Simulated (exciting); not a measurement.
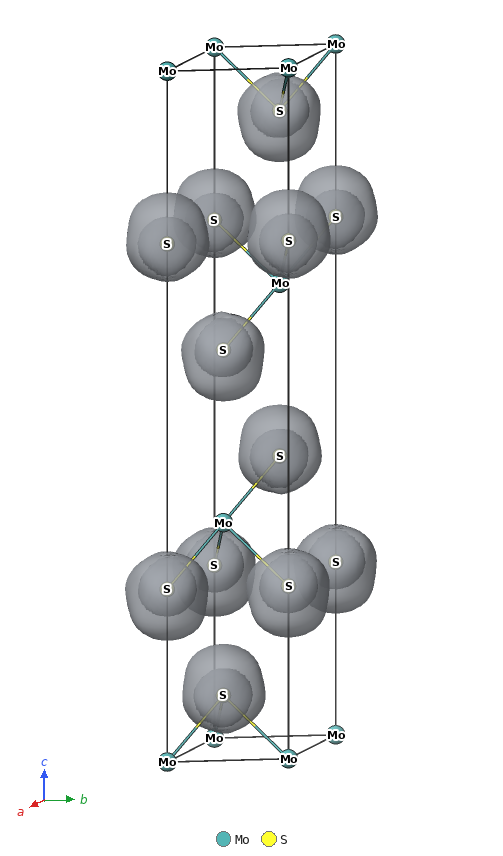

*MoS2. Isosurface of the ELF at 0.7 (grey), seen slightly off an axis. Only the valence region is drawn (cores and ρ < 0.01 e/Å³ removed). Sticks mark near contacts.*

Space group R-3m.

The calculation used Kohn-Sham DFT of a periodic cell, LDA-vBH with D2, all-electron LAPW+lo, shipped species files in exciting.

The calculation treats all electrons.

Q: Describe the localisation domains.

A: At this value the surface marks out six regions wrapped around S (the valence shell of each), counted in one cell of 9 atoms. Any copies at cell faces, edges or corners count once.

Values along the shortest contacts:
Mo–S (2.39 Å): the ELF peaks at about 0.80 in the valence shell of S, 0.8 Å from its nucleus, and is about 0.40 at the midpoint.

The exciting run behind this (3 atoms in its input) took 3.4 min of wall time on one thread of Arm Neoverse V2. The host was shared with other jobs, which can slow a run.
